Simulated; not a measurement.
# How Ba2HN absorbs and reflects light

Wanted: where Ba2HN starts to absorb, how strongly, and its refractive index.

Program: an electronic-structure code. Level of theory: DFT, PBE, plane-wave PAW, default files, scalar-relativistic, independent-particle optical response without local fields. Results are calculated unless marked as measured.

### Step 1. The structure

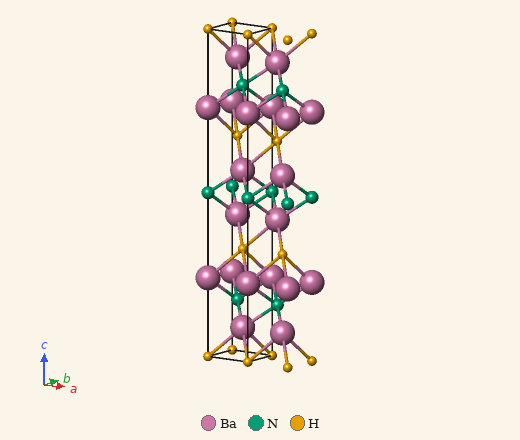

The cell as given, slightly off an axis (barium pink, nitrogen teal, hydrogen orange). 2×1×1 cells are drawn. This picture shows the conventional cell, with its axes. Bonds to atoms that aren't drawn are left out. Some periodic images of atoms are drawn too.

### Step 2. Ground state and bands

First the ground state: is it a metal or has it a gap?

This step: DFT, PBE, plane-wave PAW, default files, scalar-relativistic, ground state.

input.yaml

```yaml
crystal:
  lattice:
    - [2.013, 1.1622060919, 6.831]
    - [-2.013, 1.1622060919, 6.831]
    - [0.0, -2.3244121838, 6.831]
  atoms:
    - { symbol: Ba, position: [0.75996, 0.75996, 0.75996] }
    - { symbol: Ba, position: [0.24004, 0.24004, 0.24004] }
    - { symbol: "N", position: [0.5, 0.5, 0.5] }
    - { symbol: H, position: [0.0, 0.0, 0.0] }
kpoints:
  mp_grid: { grid: [7, 7, 7] }
  band_path:
    path:
      - [[0.0, 0.0, 0.0], [0.5, 0.0, 0.0], [0.5, 0.18596441, -0.18596441]]
      - [[0.81403559, 0.5, 0.18596441], [0.5, 0.5, 0.5], [0.0, 0.0, 0.0], [0.3429822, 0.0, -0.3429822]]
      - [[0.6570178, 0.3429822, 0.0], [0.5, 0.5, 0.0], [0.6570178, 0.6570178, 0.18596441], [0.5, 0.5, 0.5]]
      - [[0.5, 0.0, 0.0], [0.81403559, 0.3429822, 0.3429822]]
    npoints: 6
scf:
  occupations: { method: fermi_dirac, width: 0.05 }
  n_extra_bands: 8
hamiltonian:
  xc: pbe
  pseudopotentials: { kind: paw }
output:
  forces: true
  stress: true
  populations: true
  write_bands: true
  write_density: true
  write_potential: true
  elf: true
  volumetric_format: npy
```

Run with:

```sh
dft run input.yaml --threads 4 --pin off --max-ram 8192MiB --backend cpu --events-out ev --progress --plain --runs-dir out
```

Numbers of over 12 decimals in the logs are rounded to 6 here.

The program printed:

```text
basis.fft_grid_basis auto: the FFT boxes are laid along the combinations [[1, -1, 0], [0, 1, 0], [0, -1, 1]] of the cell's own vectors, 4.026, 7.216 and 4.026 Å long. The dense box has 27×50×27 points. Along the cell's own vectors, as sized, it would have 50×50×50, 3.43 times as many. Of the 12 symmetry operations that the crystal satisfies within crystal.symmetry.tolerance (time reversal apart; of a slab, those that [...]
scf.n_extra_bands = 8 over 13 filled bands (N_el = 26.0): the run solves 21 bands
Engine: dft, aarch64-unknown-linux-gnu
Pseudopotentials: kind: paw
Pseudopotential: Ba, paw, valence charge 10, recommended cutoff 420 eV (normal), Ba.paw
Pseudopotential: N, paw, valence charge 5, recommended cutoff 420 eV (normal), N.paw
Pseudopotential: H, paw, valence charge 1, recommended cutoff 420 eV (normal), H.paw
Functional definition: PBE
  parameter kappa = 0.804
  parameter beta = 0.066725
  exchange = pbe_x(kappa = kappa, mu = beta*pi^2/3)
  correlation = pbe_c(beta = beta)
Crystal: 4 atoms, lattice volume = 95.888 Å³
Basis set: ecut = 420 eV, 1895 PW (Γ), FFT grids on a1−a2, a2, −a2+a3, exchange–correlation on 54×100×54 points (8 copies of the dense FFT grid, shifted against one another)
Bands: 21, of which v1, the nominal top of the filled ones, is band 13 counted from 1 (12 counted from 0)
Symmetry: 12 space group operations
Space group: R-3m (ITA 166), of the structure as read, at distance tolerance 4.6e-5 Å
k-points: 44 of 343
Non-local potential: Ba, projectors of the file, l = 0: 3, l = 1: 2, l = 2: 2, l = 3: 2
Non-local potential: N, projectors of the file, l = 0: 2, l = 1: 2, l = 2: 1
Non-local potential: H, projectors of the file, l = 0: 2, l = 1: 1
PAW form: soft (Blöchl's): semilocal exchange-correlation on the pseudo side does not see the compensation charge
PAW one-centre angular grid: Ba, 194 points (default); XC on 64 Gauss nodes
PAW one-centre angular grid: N, 110 points (default); XC on 64 Gauss nodes
PAW one-centre angular grid: H, 110 points (default); XC on 64 Gauss nodes
Initial density: superposition of atomic densities (neutral atoms: chi_scale 0, normalization atom), corrected by the library's trained network
Initial wavefunctions: pseudopotential atomic-orbital guess
Functional: x = pbe(κ = 0.804, μ = 0.219515), c = pbe(β = 0.066725)
SCF iter   1: F=—  HF=-12300.989061 eV  |F-HF|=—  |Δ(HF+E_count)|=         —  Δρ=1.59e-3  dr2=2.65e-3  ethr=1.77e-3  ⟨swp⟩=7.4  Hψ=5816  notcnv=0  defer=23
preconditioner: auto → Resta (q_TF=auto, 2.195 Å⁻¹)  ε∞=3.1  [insulator: Δε(μ)=1.212 eV  Ē_g=12.262 eV  σ=0.050 eV  W_gap=1.00  n_scr=22 (ndim 8)  ℏωp=17.8 eV  f_vac=0.000  D(μ)=0.00/eV (n_scr^D=0)  ε∞_Penn≈3.1]
SCF iter   2: F=—  HF=-12300.989690 eV  |F-HF|=—  |Δ(HF+E_count)|=   6.28e-4  Δρ=7.58e-4  dr2=1.10e-3  ethr=1.02e-5  ⟨swp⟩=2.0  Hψ=1633  notcnv=0  defer=44
SCF iter   3: F=—  HF=-12300.989710 eV  |F-HF|=—  |Δ(HF+E_count)|=   2.08e-5  Δρ=3.99e-4  dr2=2.57e-4  ethr=4.23e-6  ⟨swp⟩=2.2  Hψ=941  notcnv=0  defer=44
SCF iter   4: F=—  HF=-12300.989828 eV  |F-HF|=—  |Δ(HF+E_count)|=   1.18e-4  Δρ=1.12e-4  dr2=2.03e-5  ethr=9.90e-7  ⟨swp⟩=2.1  Hψ=1244  notcnv=0  defer=44
SCF iter   5: F=—  HF=-12300.989840 eV  |F-HF|=—  |Δ(HF+E_count)|=   1.20e-5  Δρ=2.55e-5  dr2=1.53e-6  ethr=7.81e-8  ⟨swp⟩=3.0  Hψ=1421  notcnv=0  defer=44
SCF iter   6: F=—  HF=-12300.989840 eV  |F-HF|=—  |Δ(HF+E_count)|=   1.90e-7  Δρ=7.82e-6  dr2=1.57e-7  ethr=5.88e-9  ⟨swp⟩=2.7  Hψ=1455  notcnv=0  defer=44
SCF iter   7: F=-12300.989840 eV  HF=-12300.989840 eV  |F-HF|=1.47e-8  |Δ(HF+E_count)|=   1.05e-8  Δρ=2.36e-6  dr2=1.91e-8  ethr=3.85e-10  ⟨swp⟩=13.0  Hψ=6917  notcnv=0
SCF 1 converged in 7 iterations: F = -12300.989840 eV  dr2 = 1.91e-8
  greatest PAW one-centre occupation: 0.956 electrons in one spin orbital (limit 2), on the Ba atom at site 1 (counted from 0), in its partial waves of l = 0
NSCF: frozen V_eff on 58 k-points
SCF converged after 7 iterations
Free energy (F): -12300.989840 eV
Harris-Foulkes:  -12300.989840 eV  (|F-HF|=1.47e-8)
Internal energy: -12300.989839 eV  (E = F + TS)
E sigma→0 (E₀):  -12300.989839 eV
Entropy (-TS):   -0.000001 eV (-0.000 meV/atom)
Fermi energy:    8.381886 eV
--- Per-component energies (eV) ---
  E_band       = -79.854408
  E_kinetic    = 479.436973
  E_local      = -901.943889  (includes V_loc(G=0)·N_el)
  E_nonlocal   = 161.512296
  E_hartree    = 316.291002
  E_xc         = -406.641421
  E_vxc        = -361.123985  (∫ρ·V_xc dr)
  E_paw        = -10578.728722  (= ΣΔE_a)
  E_vpaw       = -90.314003  (= ΣTr[D̂ρ^β])
  E_aug_tail   = -0.001006  (compensation charges beyond the density's cutoff)
  E_ewald      = -1370.915073
  E_smearing   = -0.000001  (= −TS)
  E_closure    = -0.000000  (closes the sum)
  Σ components = -12300.989840   (vs F -12300.989840, Δ=0.00e0)
--- Forces (eV/Å), atoms counted from 1 ---
  atom   1  Ba     0.00000000    -0.00000000     0.06890552
  atom   2  Ba     0.00000000     0.00000000    -0.06890552
  atom   3  N      0.00000000    -0.00000000    -0.00000000
  atom   4  H     -0.00000000    -0.00000000    -0.00000000
  max |Σ_I F_I| component: 2.63e-29 eV/Å
--- Stress (GPa, compression-positive) ---
        0.076770       0.000000       0.000000
        0.000000       0.076770       0.000000
        0.000000       0.000000       0.404562
  P = ⅓ Tr σ = 0.1860 GPa (1.860 kbar)
--- Band table (eV; the first three rows and the last of 44) ---
  k-point 0: bands = [... 9 lower, 4.8536, 6.2972, 7.1277, 7.1277, 10.9341, 11.0723, 11.3566, 11.3566, ... 4 higher]
  k-point 1: bands = [... 9 lower, 4.8515, 6.5991, 7.2174, 7.3308, 10.3776, 10.9069, 11.2454, 11.5607, ... 4 higher]
  k-point 2: bands = [... 9 lower, 5.0711, 7.0329, 7.3713, 7.3726, 9.7366, 10.4550, 11.1576, 12.0264, ... 4 higher]
  k-point 43: bands = [... 9 lower, 4.9417, 6.9216, 7.1052, 7.2256, 9.9241, 10.1887, 11.3608, 11.8663, ... 4 higher]
--- Löwdin populations: 4 sites ---
  site symbol       q [e]
     0     Ba      8.4360
     1     Ba      8.4360
     2      N      6.6902
     3      H      1.6370
  spilling = 0.030800 (of n_electrons = 26.000000)
```

It took 2.7 s on 4 threads of Arm Neoverse V2, shared host; peak memory 0.41 GiB; 8.5 s of CPU time.

The column dr2 measures how far the density is from self-consistency, as an energy; F and HF (Harris–Foulkes) agree once it is small.

This step gave:

```
free energy                  : -12300.9898 eV
Fermi energy                 : 8.382 eV
gap by band count            : 1.210 eV
electrons                    : 26
symmetry operations          : 12
pressure                     : 0.1860 GPa
volume                       : 95.89 Å³
gap on the path              : 1.083 eV
least direct gap on the path : 1.365 eV
```

There is a gap, 1.08 eV on the path, so no carriers' term is needed. The cell is left with a pressure of 0.2 GPa and forces up to 0.07 eV/Å, as it stands unrelaxed at this level.

The electronic bands at the labelled points (eV, zero at the Fermi level; v1 is the highest filled band, c1 the lowest empty one):

| point | v4 | v3 | v2 | v1 | c1 | c2 | c3 | c4 |
| --- | --- | --- | --- | --- | --- | --- | --- | --- |
| Γ | -3.53 | -2.08 | -1.25 | -1.25 | 2.55 | 2.69 | 2.98 | 2.98 |
| L | -3.16 | -1.34 | -0.92 | -0.59 | 0.81 | 1.95 | 2.60 | 3.77 |
| B1 | -3.11 | -1.05 | -0.88 | -0.74 | 1.32 | 1.65 | 2.79 | 2.99 |
| jump to B | -3.11 | -1.05 | -0.88 | -0.74 | 1.32 | 1.65 | 2.79 | 2.99 |
| Z | -3.60 | -1.50 | -1.23 | -1.23 | 1.10 | 2.77 | 3.11 | 3.11 |
| Γ | -3.53 | -2.08 | -1.25 | -1.25 | 2.55 | 2.69 | 2.98 | 2.98 |
| X | -3.09 | -1.07 | -0.84 | -0.80 | 1.32 | 1.72 | 2.77 | 2.97 |
| jump to Q | -3.09 | -1.07 | -0.84 | -0.80 | 1.32 | 1.72 | 2.77 | 2.97 |
| F | -2.98 | -1.80 | -1.01 | -0.88 | 0.50 | 1.96 | 3.40 | 4.15 |
| P1 | -3.04 | -1.71 | -0.99 | -0.77 | 0.59 | 1.84 | 3.25 | 4.18 |
| Z | -3.60 | -1.50 | -1.23 | -1.23 | 1.10 | 2.77 | 3.11 | 3.11 |
| jump to L | -3.16 | -1.34 | -0.92 | -0.59 | 0.81 | 1.95 | 2.60 | 3.77 |
| P | -3.04 | -1.71 | -0.99 | -0.77 | 0.59 | 1.84 | 3.25 | 4.18 |

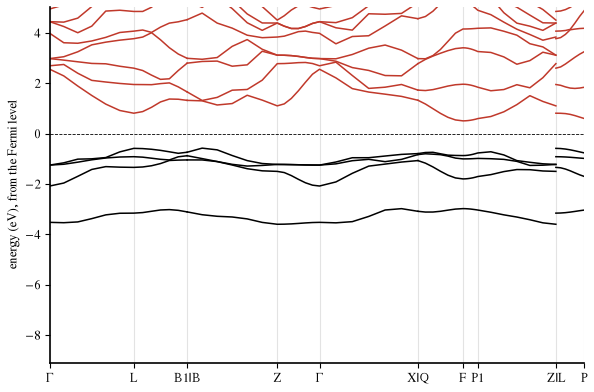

Electronic bands along the path; lines of filled and empty bands in two colours.

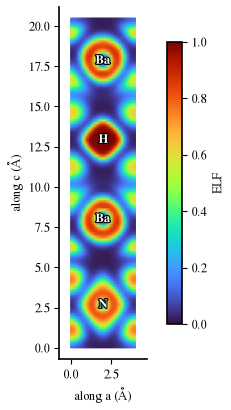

ELF in the ac plane of the conventional cell at fractional y = 0.000, with atoms of Ba and N and H within 0.2 Å of it. It is the smooth field of the valence electrons, not physical close to the nuclei. The map starts off the cell's origin, so that atoms lie inside it.

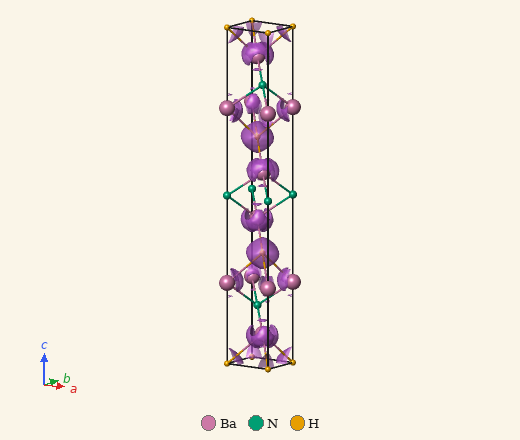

Surface of ELF = 0.85. Bonds to atoms that aren't drawn are left out.

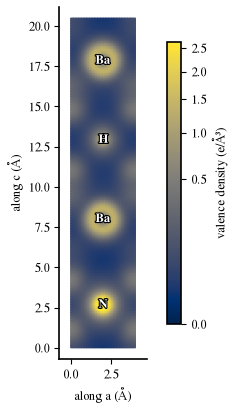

Valence density in the ac plane of the conventional cell at fractional y = 0.000, with atoms of Ba and N and H within 0.2 Å of it. It is the smooth field of the valence electrons, not physical close to the nuclei. The map starts off the cell's origin, so that atoms lie inside it. The colour scale is stretched toward low values.

(Part 1 of 2 ends here.)

[Logs are printed without paths, hosts, clocks, repeated set-up lines and the standing remarks that a program may print on its own settings, such as how far it seeks lower states.]

[Hosts, paths, dates, database ids (printed as entryN), source tags and the programs' standing remarks are cut or masked in the printed files.]
